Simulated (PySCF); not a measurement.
# C4H2N (3-cyano propargyl radical): UM06-L/cc-pVDZ

What is the vertical ionisation energy of C4H2N (3-cyano propargyl radical) at UM06-L/cc-pVDZ? Input form: a Python script.

The results are computed with PySCF 2.14.0.

3 further runs of the same task are left out: 3 set aside as unsound or not needed.

**1. The system as given**

C4H2N: 7 atoms, total charge 0, spin state doublet. As SMILES, `[CH2]C#CC#N`. The coordinates come from a GFN2-xTB relaxation.

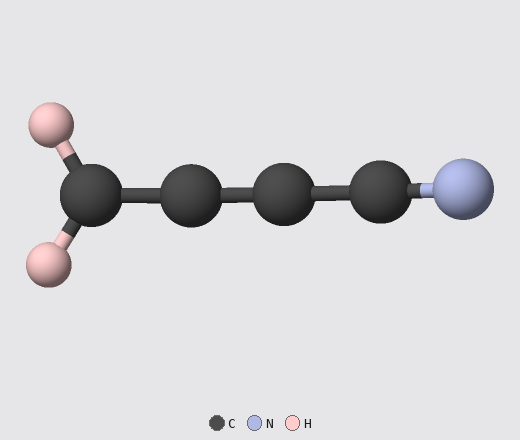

The structure, seen from a chosen angle (carbon dark grey, nitrogen light blue, hydrogen pink).

**2. A single-point energy at UM06-L/cc-pVDZ**

Input file run.py:

```python
from pyscf import gto, dft

mol = gto.M(
    atom=[
    ('C', (-0.693120, 0.997790, 1.157290)),
    ('C', (-0.201060, 0.236450, 0.181880)),
    ('C', (0.283470, -0.466290, -0.716150)),
    ('C', (0.909770, -1.317210, -1.542030)),
    ('N', (1.475690, -2.065690, -2.220060)),
    ('H', (-1.583500, 0.711650, 1.688520)),
    ('H', (-0.191260, 1.903300, 1.450560)),
],
    charge=0,
    verbose=4,
    max_memory=1860,
    basis='cc-pvdz',
    spin=1,
)

myscf = dft.UKS(mol, xc='m06-l')
myscf.grids.level = 5
myscf.conv_tol = 1e-10
myscf.kernel()
if not myscf.converged:
    myscf = myscf.newton().run(myscf.mo_coeff, myscf.mo_occ)

e_final = myscf.e_tot
print('Final energy', e_final)
```

The run is started by

```bash
$ OMP_NUM_THREADS=1 python run.py
```

Log:

```text
PySCF version 2.14.0

[INPUT] num. atoms = 7
[INPUT] num. electrons = 33
[INPUT] charge = 0
[INPUT] spin (= nelec alpha-beta = 2S) = 1
[INPUT] symmetry False subgroup None
[INPUT] Mole.unit = angstrom
[INPUT] Symbol           X                Y                Z      unit          X                Y                Z       unit  Magmom
[INPUT]  1 C     -0.693120000000   0.997790000000   1.157290000000 AA   -1.309806971459   1.885549829830   2.186961146698 Bohr   0.0
[INPUT]  2 C     -0.201060000000   0.236450000000   0.181880000000 AA   -0.379948334605   0.446825742153   0.343703387536 Bohr   0.0
[INPUT]  3 C      0.283470000000  -0.466290000000  -0.716150000000 AA    0.535680664530  -0.881160394623  -1.353327364107 Bohr   0.0
[INPUT]  4 C      0.909770000000  -1.317210000000  -1.542030000000 AA    1.719216136346  -2.489166148538  -2.914014375863 Bohr   0.0
[INPUT]  5 N      1.475690000000  -2.065690000000  -2.220060000000 AA    2.788649944759  -3.903588358253  -4.195305380102 Bohr   0.0
[INPUT]  6 H     -1.583500000000   0.711650000000   1.688520000000 AA   -2.992381318249   1.344823596547   3.190840355851 Bohr   0.0
[INPUT]  7 H     -0.191260000000   1.903300000000   1.450560000000 AA   -0.361429018584   3.596715732885   2.741161127249 Bohr   0.0

nuclear repulsion = 115.92087940922
number of shells = 31
number of NR pGTOs = 144
number of NR cGTOs = 80
basis = cc-pvdz
ecp = {}

******** <class 'pyscf.dft.uks.UKS'> ********
method = UKS
initial guess = minao
damping factor = 0
level_shift factor = 0
DIIS = <class 'pyscf.scf.diis.CDIIS'>
diis_start_cycle = 1
diis_space = 8
diis_damp = 0
SCF conv_tol = 1e-10
SCF conv_tol_grad = None
SCF max_cycles = 50
direct_scf = True
direct_scf_tol = 1e-13
number electrons alpha = 17  beta = 16
XC library pyscf.dft.libxc version 7.0.0
    S. Lehtola, C. Steigemann, M. J.T. Oliveira, and M. A.L. Marques.,  SoftwareX 7, 1–5 (2018)
XC functionals = m06-l
    Y. Zhao and D. G. Truhlar.,  Theor. Chem. Acc. 120, 215 (2008)
radial grids:
    Treutler-Ahlrichs [JCP 102, 346 (1995); DOI:10.1063/1.469408] (M4) radial grids

becke partition: Becke, JCP 88, 2547 (1988); DOI:10.1063/1.454033
pruning grids: <function nwchem_prune>
grids dens level: 5
symmetrized grids: False
atomic radii adjust function: <function treutler_atomic_radii_adjust>
small_rho_cutoff = 0
Set gradient conv threshold to 1e-05
tot grids = 261112
init E= -208.956433834353
[... the frontier-level lines of each cycle are left out ...]

cycle= 1 E= -208.209803719606  delta_E= 0.747  |g|= 0.246  |ddm|= 2.66
cycle= 2 E= -208.07202884293  delta_E= 0.138  |g|= 0.57  |ddm|= 1.11
cycle= 3 E= -208.230942156396  delta_E= -0.159  |g|= 0.159  |ddm|= 0.792
cycle= 4 E= -208.24442661006  delta_E= -0.0135  |g|= 0.0461  |ddm|= 0.178
cycle= 5 E= -208.245119760744  delta_E= -0.000693  |g|= 0.0329  |ddm|= 0.0702
cycle= 6 E= -208.24574596114  delta_E= -0.000626  |g|= 0.0136  |ddm|= 0.0429
cycle= 7 E= -208.245869553712  delta_E= -0.000124  |g|= 0.00425  |ddm|= 0.0172
cycle= 8 E= -208.245893831556  delta_E= -2.43e-05  |g|= 0.00181  |ddm|= 0.00956
cycle= 9 E= -208.245898451638  delta_E= -4.62e-06  |g|= 0.000942  |ddm|= 0.00476
cycle= 10 E= -208.245899622793  delta_E= -1.17e-06  |g|= 0.000415  |ddm|= 0.00281
cycle= 11 E= -208.245899991084  delta_E= -3.68e-07  |g|= 0.000134  |ddm|= 0.00153
cycle= 12 E= -208.245900025778  delta_E= -3.47e-08  |g|= 4.47e-05  |ddm|= 0.000588
cycle= 13 E= -208.245900024245  delta_E= 1.53e-09  |g|= 6.86e-05  |ddm|= 8.84e-05
cycle= 14 E= -208.245900026781  delta_E= -2.54e-09  |g|= 1.71e-05  |ddm|= 9.28e-05
cycle= 15 E= -208.24590002693  delta_E= -1.49e-10  |g|= 9.13e-06  |ddm|= 2.23e-05
cycle= 16 E= -208.245900026978  delta_E= -4.79e-11  |g|= 3.22e-06  |ddm|= 1.28e-05
Extra cycle  E= -208.245900026957  delta_E= 2.13e-11  |g|= 7.16e-06  |ddm|= 9.8e-06
converged SCF energy = -208.245900026957  <S^2> = 0.77346649  2S+1 = 2.0233304
Final energy -208.24590002695663
```

Run time: 41 s. Hardware: 1 thread of Intel Xeon 6975P-C (Granite Rapids), shared host; peak memory 0.48 GiB.

**3. The singlet cation**

Input file job.py:

```python
from pyscf import gto, dft

mol = gto.M(
    atom='''
C     -1.309807     1.885550     2.186961
C     -0.379948     0.446826     0.343703
C      0.535681    -0.881160    -1.353327
C      1.719216    -2.489166    -2.914014
N      2.788650    -3.903588    -4.195305
H     -2.992381     1.344824     3.190840
H     -0.361429     3.596716     2.741161
''',
    basis='cc-pvdz',
    charge=1,
    max_memory=1860,
    unit='bohr',
    spin=0,
    verbose=4,
)

mf = dft.RKS(mol)
mf.xc = 'm06-l'
mf.grids.level = 5
mf.conv_tol = 1e-10
mf.kernel()
if not mf.converged:
    mf = mf.newton().run(mf.mo_coeff, mf.mo_occ)

etot = mf.e_tot
print('E(%s) = %.9f' % ('M06-L', etot))
```

The run is started by

```bash
$ OMP_NUM_THREADS=1 python job.py
```

Log:

```text
PySCF version 2.14.0

[INPUT] num. atoms = 7
[INPUT] num. electrons = 32
[INPUT] charge = 1
[INPUT] spin (= nelec alpha-beta = 2S) = 0
[INPUT] symmetry False subgroup None
[INPUT] Mole.unit = bohr
[INPUT] Symbol           X                Y                Z      unit          X                Y                Z       unit  Magmom
[INPUT]  1 C     -0.693120015103   0.997790090050   1.157289922371 AA   -1.309807000000   1.885550000000   2.186961000000 Bohr   0.0
[INPUT]  2 C     -0.201059822935   0.236450136447   0.181879794925 AA   -0.379948000000   0.446826000000   0.343703000000 Bohr   0.0
[INPUT]  3 C      0.283470177523  -0.466289791174  -0.716149807323 AA    0.535681000000  -0.881160000000  -1.353327000000 Bohr   0.0
[INPUT]  4 C      0.909769927849  -1.317209921397  -1.542029801102 AA    1.719216000000  -2.489166000000  -2.914014000000 Bohr   0.0
[INPUT]  5 N      1.475690029232  -2.065689810421  -2.220059798859 AA    2.788650000000  -3.903588000000  -4.195305000000 Bohr   0.0
[INPUT]  6 H     -1.583499831590   0.711650213498   1.688519811692 AA   -2.992381000000   1.344824000000   3.190840000000 Bohr   0.0
[INPUT]  7 H     -0.191259990166   1.903300141351   1.450559932663 AA   -0.361429000000   3.596716000000   2.741161000000 Bohr   0.0

nuclear repulsion = 115.920886325775
number of shells = 31
number of NR pGTOs = 144
number of NR cGTOs = 80
basis = cc-pvdz
ecp = {}

******** <class 'pyscf.dft.rks.RKS'> ********
method = RKS
initial guess = minao
damping factor = 0
level_shift factor = 0
DIIS = <class 'pyscf.scf.diis.CDIIS'>
diis_start_cycle = 1
diis_space = 8
diis_damp = 0
SCF conv_tol = 1e-10
SCF conv_tol_grad = None
SCF max_cycles = 50
direct_scf = True
direct_scf_tol = 1e-13
XC library pyscf.dft.libxc version 7.0.0
    S. Lehtola, C. Steigemann, M. J.T. Oliveira, and M. A.L. Marques.,  SoftwareX 7, 1–5 (2018)
XC functionals = m06-l
    Y. Zhao and D. G. Truhlar.,  Theor. Chem. Acc. 120, 215 (2008)
radial grids:
    Treutler-Ahlrichs [JCP 102, 346 (1995); DOI:10.1063/1.469408] (M4) radial grids

becke partition: Becke, JCP 88, 2547 (1988); DOI:10.1063/1.454033
pruning grids: <function nwchem_prune>
grids dens level: 5
symmetrized grids: False
atomic radii adjust function: <function treutler_atomic_radii_adjust>
small_rho_cutoff = 0
Set gradient conv threshold to 1e-05
Initial guess from minao.
tot grids = 261112
init E= -208.956434237366
  HOMO = -0.322906924027707  LUMO = -0.239319410745478  gap/eV = 2.27453
cycle= 1 E= -207.871417663472  delta_E= 1.09  |g|= 0.335  |ddm|= 3.72
  HOMO = -0.456002089753241  LUMO = -0.452361477331656  gap/eV = 0.09907
cycle= 2 E= -206.288225164978  delta_E= 1.58  |g|=  2.1  |ddm|= 2.12
  HOMO = -0.511411961209312  LUMO = -0.449271813711348  gap/eV = 1.69092
cycle= 3 E= -207.893982998273  delta_E= -1.61  |g|= 0.258  |ddm|= 1.86
  HOMO = -0.513209568491838  LUMO = -0.449066534949631  gap/eV = 1.74542
cycle= 4 E= -207.898838228292  delta_E= -0.00486  |g|= 0.175  |ddm|= 0.286
  HOMO = -0.515998329089519  LUMO = -0.446651505011545  gap/eV = 1.88702
cycle= 5 E= -207.90937543878  delta_E= -0.0105  |g|= 0.0474  |ddm|= 0.18
  HOMO = -0.512477693542152  LUMO = -0.444890196193987  gap/eV = 1.83915
cycle= 6 E= -207.909658203156  delta_E= -0.000283  |g|= 0.036  |ddm|= 0.0733
  HOMO = -0.513360497650891  LUMO = -0.444162504309406  gap/eV = 1.88297
cycle= 7 E= -207.91002965586  delta_E= -0.000371  |g|= 0.00782  |ddm|= 0.0358
  HOMO = -0.513186337558084  LUMO = -0.444539616144323  gap/eV = 1.86797
cycle= 8 E= -207.910048243508  delta_E= -1.86e-05  |g|= 0.0032  |ddm|= 0.0101
  HOMO = -0.513254093640312  LUMO = -0.444593657031088  gap/eV = 1.86835
cycle= 9 E= -207.910051166785  delta_E= -2.92e-06  |g|= 0.000252  |ddm|= 0.00414
  HOMO = -0.513235373777315  LUMO = -0.444584725050031  gap/eV = 1.86808
cycle= 10 E= -207.91005118057  delta_E= -1.38e-08  |g|= 0.000111  |ddm|= 0.000703
  HOMO = -0.513242060602009  LUMO = -0.444586895368091  gap/eV = 1.86820
cycle= 11 E= -207.910051185007  delta_E= -4.44e-09  |g|= 1.99e-05  |ddm|= 0.000187
  HOMO = -0.513240352224456  LUMO = -0.444585632757425  gap/eV = 1.86819
cycle= 12 E= -207.91005118514  delta_E= -1.32e-10  |g|= 3.12e-06  |ddm|= 4.12e-05
  HOMO = -0.513240242283278  LUMO = -0.444585474549926  gap/eV = 1.86819
cycle= 13 E= -207.910051185138  delta_E= 2.05e-12  |g|= 4.22e-06  |ddm|= 1.21e-05
  HOMO = -0.513240216675936  LUMO = -0.444585753946867  gap/eV = 1.86818
Extra cycle  E= -207.910051185073  delta_E= 6.47e-11  |g|= 1.42e-05  |ddm|= 1.6e-05
converged SCF energy = -207.910051185073
E(M06-L) = -207.910051185
```

Run time: 19 s. Hardware: 1 thread of Intel Xeon 6975P-C (Granite Rapids), shared host; peak memory 0.44 GiB.

**4. Outcome**

Level: UM06-L/cc-pVDZ.

| quantity | value |
| --- | --- |
| doublet C4H2N: total energy | -208.24590 Eh |
| doublet C4H2N: dipole moment | 4.35 D |
| doublet C4H2N: HOMO energy (highest over α and β) | -6.16 eV |
| doublet C4H2N: LUMO energy (lowest over α and β) | -4.50 eV |
| doublet C4H2N: ⟨S²⟩ | 0.773 |
| singlet cation: total energy | -207.91005 Eh |
| singlet cation: HOMO energy | -13.97 eV |
| singlet cation: LUMO energy | -12.10 eV |
| singlet cation: HOMO–LUMO gap | 1.87 eV |
| vertical ionisation energy (to the singlet cation) | 9.139 eV |

In words: The vertical ionisation energy comes to 9.14 eV (211 kcal/mol). Only the singlet of the ionised species was computed; a triplet could lie lower. Mulliken charges (doublet C4H2N) run from -0.29 on C4 to +0.16 on C2. Mulliken charges (singlet cation) run from -0.23 on C4 to +0.37 on C3.
